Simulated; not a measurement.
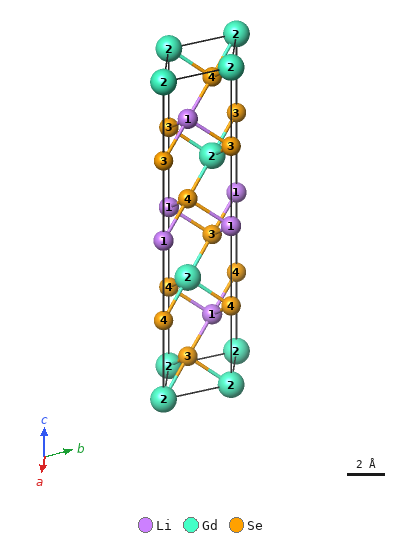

*The input geometry (ball-and-stick view of the cell 3 times as large as that of the calculation, set on its symmetry axes, seen at an oblique angle; atoms are numbered from 1 in the order of the input). An atom can appear more than once, as a periodic image.*

Near neighbours in the periodic cell (some may lie outside the picture): Li has 6 Se at 2.85 Å; Gd has 6 Se at 2.89 Å; Se has 3 Gd at 2.89 Å and 3 Li at 2.85 Å.

Single-point calculation, with input and output: LiGdSe₂ (part 1 of 2)

The run: single-point calculation of LiGdSe₂ (R-3m, 4 atoms in the cell). Method and program: DFT, PBEsol, PAW with the program's default frozen-core files, scalar-relativistic, spin-polarised.

The structure derives from a Materials Project entry. It belongs to a series of runs on one base structure; here: total moment held at 4.9 μB, PAW files. Figures and captions count atoms from 1; the log counts them from 0 in places.

Output
```
Warning: where an SCF of this run starts from atoms to list the orders of its open shells, Gd (site 1, from 0) starts with 6.64 μB on its 4f shell, in the place of the 4.90 μB that the deck gives it: an open f shell starts with all that it can hold by Hund's first rule. To start from spheres of the given moment, type scf.initial_density.shell_occupations: []
Warning: output.stress: scf.convergence.dr2_threshold = 1e-7 eV (the SCF's general default) is looser than the 4e-10 eV advised for a printed stress (1e-10 eV for each atom of the cell: 4). What an SCF threshold leaves in a stress goes as its square root, and in the free energy as the threshold itself, and one threshold admits the most on a small cell: of the crystals measured, under no hybrid functional and no lock of the moments, on runs that ended without the residual-converged pass, on stresses that held no estimate of that error, the worst erred by over 100 MPa in a component at 1e-7 eV an atom and by under 5 at 1e-10. Set scf.convergence.dr2_threshold to 4e-10 eV or tighter. The threshold is an SCF's pass mark: one that does not reach it within its budget of iterations ends unconverged, or closes short of it on a stop that the run arms, and scf.convergence.dr2_threshold's page says what that costs each kind of run
basis.fft_grid_basis auto: the FFT boxes are laid along the combinations [[1, -1, 0], [0, 1, 0], [0, -1, 1]] of the cell's own vectors, 4.103, 6.883 and 4.103 Å long. The dense box has 30×48×30 points. Along the cell's own vectors, as sized, it would have 48×48×48, 2.56 times as many. Of the 12 symmetry operations that the crystal satisfies within crystal.symmetry.tolerance (time reversal apart; of a slab, those that keep its plane) the dense box along the cell's own vectors carries 12, and the one as laid loses 8 of those. basis.fft_grid_basis: typed keeps the cell's own vectors: state it where this run's energies or levels are differenced outside the engine with another run's, or held beside a run that keeps those vectors. Those combinations have planes normal to reciprocal vector 3, as the cell's own vectors have. Each planar average written beside output.write_density, output.write_potential has a row for each plane of the box: 30. The volumetric files lie along those combinations, not along the cell's own vectors: a cube or XSF file states them, and fields.json those of NumPy files.
Engine: dft, aarch64-unknown-linux-gnu
Pseudopotentials: kind: paw
Pseudopotential: Li, paw, valence charge 3, recommended cutoff 420 eV (normal), Li.paw
Pseudopotential: Gd, paw, valence charge 18, recommended cutoff 420 eV (normal), Gd.paw
Pseudopotential: Se, paw, valence charge 16, recommended cutoff 420 eV (normal), Se.paw
Functional definition: PBEsol
  exchange = pbesol_x
  correlation = pbesol_c
Crystal: 4 atoms, lattice volume = 94.244 Å³
Basis set: ecut = 420 eV, 1839 PW (Γ), FFT grids on a1−a2, a2, −a2+a3, exchange–correlation on 60×96×60 points (8 copies of the dense FFT grid, shifted against one another)
Bands: 35, of which v1, the nominal top of the filled ones, is band 27 counted from 1 (26 counted from 0)
Symmetry: 12 space group operations
Space group: R-3m (ITA 166), of the structure as read, at distance tolerance 4.6e-5 Å
Magnetic group: BNS 166.97 (UNI 1327), of the structure as read, at distance tolerance 4.6e-5 Å
k-points: 32 of 216
Non-local potential: Li, projectors of the file, l = 0: 3, l = 1: 2, l = 2: 1
Non-local potential: Gd, projectors of the file, l = 0: 3, l = 1: 2, l = 2: 2, l = 3: 3
Non-local potential: Se, projectors of the file, l = 0: 2, l = 1: 2, l = 2: 3, l = 3: 1
PAW form: soft (Blöchl's): semilocal exchange-correlation on the pseudo side does not see the compensation charge
PAW frozen core: Gd, regenerated for the run's functional, and the local potential with it (the file was generated under x = pbe(κ = 0.804, μ = 0.2195149727645171), c = pbe(β = 0.06672455060314922))
PAW frozen core: Se, regenerated for the run's functional, and the local potential with it (the file was generated under x = pbe(κ = 0.804, μ = 0.2195149727645171), c = pbe(β = 0.06672455060314922))
PAW one-centre angular grid: Li, 110 points (default); XC on 64 Gauss nodes
PAW one-centre angular grid: Gd, 590 points (default); XC on 64 Gauss nodes
PAW one-centre angular grid: Se, 590 points (default); XC on 64 Gauss nodes
Initial density: superposition of atomic densities (chi_scale 0.1, normalization cell, long waves kept (reshape's long-wave potential 0.06 eV rms))
Starting moments: Σ|m| = 4.9 μB on 1 of 4 sites
Initial wavefunctions: pseudopotential atomic-orbital guess
Functional: x = pbesol(κ = 0.804, μ = 0.12345679012345678), c = pbesol(β = 0.046)
SCF iter   1: F=—  HF=-20287.766065 eV  |F-HF|=—  |Δ(HF+E_count)|=         —  Δρ=5.27e-2 (↑4.87e-2 ↓5.27e-2)  dr2=2.60e1  dr2_m=1.67e-1  M=4.900 μB ∫|m|=7.470 μB  β_m=0.30  ethr=3.10e-3  ⟨swp⟩=5.8  Hψ=8027  notcnv=0  defer=6
preconditioner: auto → Kerker (q_TF=auto, 2.479 Å⁻¹)  [metal: Δε(μ)=0.022 eV  Ē_g=6.176 eV  σ=0.050 eV  W_gap=0.11  n_scr=28 (ndim 8)  ℏωp=18.3 eV  f_vac=0.000  D(μ)=8.89/eV (n_scr^D=110)]
spin=Collinear: Kerker preconditioning applied to the charge; magnetization (m = ρ↑ − ρ↓) channel mixes plain (no charge-response kernel on spin).
SCF iter   2: F=—  HF=-20285.481258 eV  |F-HF|=—  |Δ(HF+E_count)|=    2.28e0  Δρ=3.28e-2 (↑2.59e-2 ↓3.28e-2)  dr2=1.01e1  dr2_m=1.27e-1  M=4.900 μB ∫|m|=7.377 μB  β_m=0.44  ethr=3.10e-3  ⟨swp⟩=3.0  Hψ=4904  notcnv=0  defer=28
SCF iter   3: F=—  HF=-20283.811717 eV  |F-HF|=—  |Δ(HF+E_count)|=    1.67e0  Δρ=1.85e-2 (↑9.82e-3 ↓1.85e-2)  dr2=2.46e0  dr2_m=5.98e-2  M=4.900 μB ∫|m|=7.195 μB  β_m=0.50  ethr=3.10e-3  ⟨swp⟩=3.5  Hψ=4276  notcnv=0  defer=32
SCF iter   4: F=—  HF=-20283.222246 eV  |F-HF|=—  |Δ(HF+E_count)|=   5.89e-1  Δρ=1.14e-2 (↑1.14e-2 ↓6.05e-3)  dr2=2.35e-1  dr2_m=4.55e-2  M=4.900 μB ∫|m|=6.931 μB  β_m=0.75  ethr=3.10e-3  ⟨swp⟩=3.9  Hψ=4302  notcnv=0  defer=34
SCF iter   5: F=—  HF=-20284.069731 eV  |F-HF|=—  |Δ(HF+E_count)|=         —  Δρ=3.95e-2 (↑3.95e-2 ↓3.83e-2)  dr2=3.87e-1  dr2_m=1.24e0  M=4.900 μB ∫|m|=5.733 μB  β_m=1.00  ethr=4.44e-4  ⟨swp⟩=3.7  Hψ=4748  notcnv=0  defer=35
Mixer restart at iter 5: flushing history
SCF iter   6: F=—  HF=-20283.511117 eV  |F-HF|=—  |Δ(HF+E_count)|=   5.59e-1  Δρ=4.08e-3 (↑3.58e-3 ↓4.08e-3)  dr2=2.99e-2  dr2_m=7.04e-3  M=4.900 μB ∫|m|=5.678 μB  β_m=0.75  ethr=9.43e-5  ⟨swp⟩=4.5  Hψ=5908  notcnv=0  defer=35
SCF iter   7: F=—  HF=-20283.471489 eV  |F-HF|=—  |Δ(HF+E_count)|=   3.96e-2  Δρ=6.60e-3 (↑6.60e-3 ↓2.11e-3)  dr2=8.12e-2  dr2_m=8.89e-3  M=4.900 μB ∫|m|=5.614 μB  β_m=0.67  ethr=5.63e-5  ⟨swp⟩=2.7  Hψ=5092  notcnv=0  defer=45
SCF iter   8: F=—  HF=-20283.464101 eV  |F-HF|=—  |Δ(HF+E_count)|=   7.39e-3  Δρ=1.70e-3 (↑1.70e-3 ↓1.68e-3)  dr2=1.16e-2  dr2_m=1.08e-3  M=4.900 μB ∫|m|=5.640 μB  β_m=0.82  ethr=5.63e-5  ⟨swp⟩=3.0  Hψ=4693  notcnv=0  defer=45
SCF iter   9: F=—  HF=-20283.465188 eV  |F-HF|=—  |Δ(HF+E_count)|=   1.09e-3  Δρ=8.48e-4 (↑6.09e-4 ↓8.48e-4)  dr2=1.97e-3  dr2_m=1.37e-4  M=4.900 μB ∫|m|=5.636 μB  β_m=0.72  ethr=2.19e-5  ⟨swp⟩=2.8  Hψ=4291  notcnv=0  defer=44
SCF iter  10: F=—  HF=-20283.463755 eV  |F-HF|=—  |Δ(HF+E_count)|=   1.43e-3  Δρ=7.41e-4 (↑7.41e-4 ↓4.51e-4)  dr2=3.32e-4  dr2_m=2.16e-4  M=4.900 μB ∫|m|=5.643 μB  β_m=0.86  ethr=3.71e-6  ⟨swp⟩=2.2  Hψ=4353  notcnv=0  defer=44
SCF iter  11: F=—  HF=-20283.464383 eV  |F-HF|=—  |Δ(HF+E_count)|=   6.27e-4  Δρ=2.15e-4 (↑1.83e-4 ↓2.15e-4)  dr2=5.67e-5  dr2_m=1.96e-5  M=4.900 μB ∫|m|=5.652 μB  β_m=0.93  ethr=6.27e-7  ⟨swp⟩=2.1  Hψ=3590  notcnv=0  defer=44
SCF iter  12: F=—  HF=-20283.464464 eV  |F-HF|=—  |Δ(HF+E_count)|=   8.20e-5  Δρ=7.76e-5 (↑5.18e-5 ↓7.76e-5)  dr2=3.55e-6  dr2_m=2.99e-6  M=4.900 μB ∫|m|=5.655 μB  β_m=0.97  ethr=1.07e-7  ⟨swp⟩=2.1  Hψ=4408  notcnv=0  defer=43
SCF iter  13: F=—  HF=-20283.464464 eV  |F-HF|=—  |Δ(HF+E_count)|=         —  Δρ=3.11e-5 (↑3.00e-5 ↓3.11e-5)  dr2=2.50e-6  dr2_m=1.11e-7  M=4.900 μB ∫|m|=5.656 μB  β_m=1.00  ethr=6.70e-9  ⟨swp⟩=2.1  Hψ=4120  notcnv=0  defer=43
Mixer restart at iter 13: flushing history
SCF iter  14: F=—  HF=-20289.309751 eV  |F-HF|=—  |Δ(HF+E_count)|=         —  Δρ=8.61e-2 (↑7.16e-2 ↓8.61e-2)  dr2=2.81e-1  dr2_m=5.35e0  M=4.900 μB ∫|m|=8.295 μB  β_m=1.00  ethr=9.43e-5  ⟨swp⟩=5.6  Hψ=5778  notcnv=0  defer=45
Mixer restart at iter 14: flushing history
SCF iter  15: F=—  HF=-20283.267070 eV  |F-HF|=—  |Δ(HF+E_count)|=    6.04e0  Δρ=2.16e-2 (↑8.70e-3 ↓2.16e-2)  dr2=1.77e-1  dr2_m=1.91e-1  M=4.900 μB ∫|m|=7.691 μB  β_m=0.97  ethr=9.43e-5  ⟨swp⟩=4.7  Hψ=6682  notcnv=0  defer=41
SCF iter  16: F=—  HF=-20283.594895 eV  |F-HF|=—  |Δ(HF+E_count)|=   3.28e-1  Δρ=2.26e-2 (↑2.26e-2 ↓6.14e-3)  dr2=2.40e-1  dr2_m=1.72e-1  M=4.900 μB ∫|m|=7.295 μB  β_m=0.90  ethr=9.43e-5  ⟨swp⟩=4.9  Hψ=6742  notcnv=0  defer=37
SCF iter  17: F=—  HF=-20283.318194 eV  |F-HF|=—  |Δ(HF+E_count)|=   2.77e-1  Δρ=6.83e-3 (↑6.23e-3 ↓6.83e-3)  dr2=1.47e-1  dr2_m=4.76e-4  M=4.900 μB ∫|m|=7.438 μB  β_m=0.80  ethr=9.43e-5  ⟨swp⟩=4.4  Hψ=5878  notcnv=0  defer=35
SCF iter  18: F=—  HF=-20283.320490 eV  |F-HF|=—  |Δ(HF+E_count)|=   2.30e-3  Δρ=5.59e-3 (↑1.67e-3 ↓5.59e-3)  dr2=4.69e-2  dr2_m=3.60e-3  M=4.900 μB ∫|m|=7.311 μB  β_m=0.90  ethr=9.43e-5  ⟨swp⟩=3.1  Hψ=4420  notcnv=0  defer=32
SCF iter  19: F=—  HF=-20283.331452 eV  |F-HF|=—  |Δ(HF+E_count)|=         —  Δρ=1.54e-3 (↑6.00e-4 ↓1.54e-3)  dr2=5.91e-3  dr2_m=2.30e-4  M=4.900 μB ∫|m|=7.174 μB  ethr=8.85e-5  ⟨swp⟩=3.1  Hψ=4713  notcnv=0  defer=33
Mixer restart at iter 19: flushing history
SCF iter  20: F=—  HF=-20283.464464 eV  |F-HF|=—  |Δ(HF+E_count)|=         —  Δρ=3.52e-5 (↑3.52e-5 ↓3.14e-5)  dr2=3.26e-6  dr2_m=8.10e-8  M=4.900 μB ∫|m|=5.656 μB  β_m=0.90  ethr=4.72e-9  ⟨swp⟩=6.6  Hψ=7060  notcnv=0  defer=34
SCF iter  21: F=—  HF=-20285.616166 eV  |F-HF|=—  |Δ(HF+E_count)|=         —  Δρ=2.00e-2 (↑1.29e-2 ↓2.00e-2)  dr2=7.76e-3  dr2_m=2.33e-1  M=4.900 μB ∫|m|=5.644 μB  β_m=1.00  ethr=4.72e-9  ⟨swp⟩=2.0  Hψ=3923  notcnv=0  defer=34
Mixer restart at iter 21: flushing history
SCF iter  22: F=—  HF=-20283.427441 eV  |F-HF|=—  |Δ(HF+E_count)|=    2.19e0  Δρ=2.47e-3 (↑2.47e-3 ↓1.34e-3)  dr2=1.09e-2  dr2_m=3.33e-4  M=4.900 μB ∫|m|=5.664 μB  β_m=0.90  ethr=9.43e-5  ⟨swp⟩=3.3  Hψ=4270  notcnv=0  defer=44
SCF iter  23: F=—  HF=-20283.432722 eV  |F-HF|=—  |Δ(HF+E_count)|=   5.28e-3  Δρ=4.39e-3 (↑4.39e-3 ↓7.84e-4)  dr2=1.97e-2  dr2_m=3.19e-3  M=4.900 μB ∫|m|=5.621 μB  β_m=0.63  ethr=2.06e-5  ⟨swp⟩=3.0  Hψ=4962  notcnv=0  defer=45  recentre
SCF iter  24: F=—  HF=-20283.420045 eV  |F-HF|=—  |Δ(HF+E_count)|=   1.27e-2  Δρ=4.85e-4 (↑2.33e-4 ↓4.85e-4)  dr2=3.30e-4  dr2_m=2.65e-5  M=4.900 μB ∫|m|=5.645 μB  β_m=0.82  ethr=2.06e-5  ⟨swp⟩=2.8  Hψ=4164  notcnv=0  defer=45
SCF iter  25: F=—  HF=-20283.419784 eV  |F-HF|=—  |Δ(HF+E_count)|=         —  Δρ=2.05e-4 (↑2.05e-4 ↓5.50e-5)  dr2=5.70e-5  dr2_m=1.16e-5  M=4.900 μB ∫|m|=5.637 μB  ethr=6.24e-7  ⟨swp⟩=2.0  Hψ=3700  notcnv=0  defer=45
Mixer restart at iter 25: flushing history
SCF iter  26: F=—  HF=-20283.464467 eV  |F-HF|=—  |Δ(HF+E_count)|=         —  Δρ=1.68e-5 (↑9.63e-6 ↓1.68e-5)  dr2=2.04e-7  dr2_m=9.91e-8  M=4.900 μB ∫|m|=5.656 μB  β_m=0.82  ethr=4.72e-9  ⟨swp⟩=6.4  Hψ=6936  notcnv=0  defer=34
SCF iter  27: F=—  HF=-20283.464467 eV  |F-HF|=—  |Δ(HF+E_count)|=   6.21e-8  Δρ=2.73e-5 (↑2.73e-5 ↓1.26e-5)  dr2=1.37e-6  dr2_m=9.21e-8  M=4.900 μB ∫|m|=5.656 μB  β_m=0.82  ethr=3.84e-10  ⟨swp⟩=2.9  Hψ=4816  notcnv=0  defer=34
SCF iter  28: F=—  HF=-20284.790201 eV  |F-HF|=—  |Δ(HF+E_count)|=         —  Δρ=4.38e-2 (↑2.99e-2 ↓4.38e-2)  dr2=5.46e-2  dr2_m=1.17e0  M=4.900 μB ∫|m|=5.751 μB  β_m=1.00  ethr=3.84e-10  ⟨swp⟩=2.9  Hψ=3725  notcnv=0  defer=34
Mixer restart at iter 28: flushing history
SCF iter  29: F=—  HF=-20283.381675 eV  |F-HF|=—  |Δ(HF+E_count)|=    1.41e0  Δρ=2.89e-3 (↑2.89e-3 ↓2.28e-3)  dr2=7.88e-3  dr2_m=4.05e-3  M=4.900 μB ∫|m|=5.805 μB  β_m=0.82  ethr=9.43e-5  ⟨swp⟩=3.1  Hψ=4596  notcnv=0  defer=44
SCF iter  30: F=—  HF=-20283.385328 eV  |F-HF|=—  |Δ(HF+E_count)|=   3.65e-3  Δρ=1.26e-3 (↑1.26e-3 ↓9.17e-4)  dr2=1.71e-3  dr2_m=4.72e-4  M=4.900 μB ∫|m|=5.798 μB  β_m=0.71  ethr=1.49e-5  ⟨swp⟩=2.6  Hψ=4099  notcnv=0  defer=43
SCF iter  31: F=—  HF=-20283.383159 eV  |F-HF|=—  |Δ(HF+E_count)|=         —  Δρ=8.82e-4 (↑8.82e-4 ↓5.65e-4)  dr2=1.22e-3  dr2_m=2.68e-4  M=4.900 μB ∫|m|=5.810 μB  ethr=3.23e-6  ⟨swp⟩=2.8  Hψ=4120  notcnv=0  defer=42
Mixer restart at iter 31: flushing history
SCF iter  32: F=—  HF=-20283.464467 eV  |F-HF|=—  |Δ(HF+E_count)|=         —  Δρ=2.07e-5 (↑2.07e-5 ↓9.97e-6)  dr2=1.02e-6  dr2_m=4.60e-8  M=4.900 μB ∫|m|=5.655 μB  β_m=0.71  ethr=3.84e-10  ⟨swp⟩=6.4  Hψ=7870  notcnv=0  defer=34
SCF iter  33: F=—  HF=-20283.464467 eV  |F-HF|=—  |Δ(HF+E_count)|=   1.65e-8  Δρ=9.12e-6 (↑9.12e-6 ↓7.75e-6)  dr2=7.51e-8  dr2_m=2.26e-8  M=4.900 μB ∫|m|=5.656 μB  β_m=0.62  ethr=3.84e-10  ⟨swp⟩=2.0  Hψ=3917  notcnv=0  defer=34
SCF iter  34: F=—  HF=-20284.246642 eV  |F-HF|=—  |Δ(HF+E_count)|=         —  Δρ=4.35e-2 (↑3.87e-2 ↓4.35e-2)  dr2=1.14e-1  dr2_m=1.44e0  M=4.900 μB ∫|m|=6.701 μB  β_m=1.00  ethr=1.42e-10  ⟨swp⟩=2.2  Hψ=3422  notcnv=0  defer=34
Mixer restart at iter 34: flushing history
SCF iter  35: F=—  HF=-20283.340749 eV  |F-HF|=—  |Δ(HF+E_count)|=   9.06e-1  Δρ=9.77e-3 (↑9.77e-3 ↓8.13e-3)  dr2=4.51e-2  dr2_m=6.63e-2  M=4.900 μB ∫|m|=7.024 μB  β_m=0.62  ethr=9.43e-5  ⟨swp⟩=3.7  Hψ=4824  notcnv=0  defer=44
SCF iter  36: F=—  HF=-20283.333187 eV  |F-HF|=—  |Δ(HF+E_count)|=   7.56e-3  Δρ=4.97e-3 (↑4.97e-3 ↓4.39e-3)  dr2=2.12e-2  dr2_m=1.75e-2  M=4.900 μB ∫|m|=7.070 μB  β_m=0.81  ethr=8.52e-5  ⟨swp⟩=2.3  Hψ=3440  notcnv=0  defer=37
SCF iter  37: F=—  HF=-20283.329502 eV  |F-HF|=—  |Δ(HF+E_count)|=   3.68e-3  Δρ=5.60e-4 (↑5.32e-4 ↓5.60e-4)  dr2=1.93e-3  dr2_m=8.41e-5  M=4.900 μB ∫|m|=7.092 μB  β_m=0.71  ethr=4.01e-5  ⟨swp⟩=2.6  Hψ=3771  notcnv=0  defer=37
SCF iter  38: F=—  HF=-20283.328254 eV  |F-HF|=—  |Δ(HF+E_count)|=         —  Δρ=5.95e-4 (↑5.95e-4 ↓3.06e-4)  dr2=9.58e-4  dr2_m=4.55e-5  M=4.900 μB ∫|m|=7.095 μB  ethr=3.65e-6  ⟨swp⟩=2.0  Hψ=4245  notcnv=0  defer=37
Mixer restart at iter 38: flushing history
SCF iter  39: F=—  HF=-20283.464467 eV  |F-HF|=—  |Δ(HF+E_count)|=         —  Δρ=1.12e-5 (↑5.78e-6 ↓1.12e-5)  dr2=1.13e-7  dr2_m=2.04e-8  M=4.900 μB ∫|m|=5.655 μB  β_m=0.71  ethr=1.42e-10  ⟨swp⟩=6.5  Hψ=7880  notcnv=0  defer=34
SCF iter  40: F=—  HF=-20283.464467 eV  |F-HF|=—  |Δ(HF+E_count)|=   9.48e-8  Δρ=6.47e-6 (↑6.47e-6 ↓2.62e-6)  dr2=2.13e-8  dr2_m=1.19e-8  M=4.900 μB ∫|m|=5.656 μB  β_m=0.69  ethr=1.42e-10  ⟨swp⟩=2.0  Hψ=3906  notcnv=0  defer=34
SCF iter  41: F=—  HF=-20283.464467 eV  |F-HF|=—  |Δ(HF+E_count)|=   2.45e-8  Δρ=2.20e-6 (↑2.20e-6 ↓2.08e-6)  dr2=1.79e-9  dr2_m=3.42e-9  M=4.900 μB ∫|m|=5.656 μB  β_m=0.78  ethr=4.03e-11  ⟨swp⟩=2.2  Hψ=3421  notcnv=0  defer=34
SCF iter  42: F=—  HF=-20283.464467 eV  |F-HF|=—  |Δ(HF+E_count)|=   3.59e-9  Δρ=3.53e-6 (↑3.53e-6 ↓1.81e-6)  dr2=1.36e-8  dr2_m=3.43e-9  M=4.900 μB ∫|m|=5.656 μB  β_m=0.89  ethr=3.37e-12  ⟨swp⟩=2.6  Hψ=3487  notcnv=0  defer=34
SCF iter  43: F=—  HF=-20283.464467 eV  |F-HF|=—  |Δ(HF+E_count)|=   1.34e-8  Δρ=2.52e-6 (↑2.52e-6 ↓1.40e-6)  dr2=7.56e-9  dr2_m=1.72e-9  M=4.900 μB ∫|m|=5.656 μB  β_m=0.94  ethr=3.37e-12  ⟨swp⟩=2.0  Hψ=3411  notcnv=0  defer=34
SCF iter  44: F=-20283.464467 eV  HF=-20283.464467 eV  |F-HF|=8.48e-10  |Δ(HF+E_count)|=  2.04e-10  Δρ=7.47e-7 (↑2.26e-7 ↓7.47e-7)  dr2=2.10e-10  dr2_m=7.99e-11  M=4.900 μB ∫|m|=5.656 μB  ethr=3.37e-12  ⟨swp⟩=7.7  Hψ=13963  notcnv=0
SCF 1 converged in 44 iterations: F = -20283.464467 eV  dr2 = 2.10e-10
```

Timing: the run behind this (4 atoms in its input) took 2.3 min of wall time on 2 threads of Arm Neoverse V1, with a peak memory of 1.3 GiB. Command: `dft run input.yaml --threads 2 --pin off --max-ram 6144MiB --backend cpu --events-out ev --progress --plain --runs-dir out`. The host was shared, so the time is rough. The program was a development build.
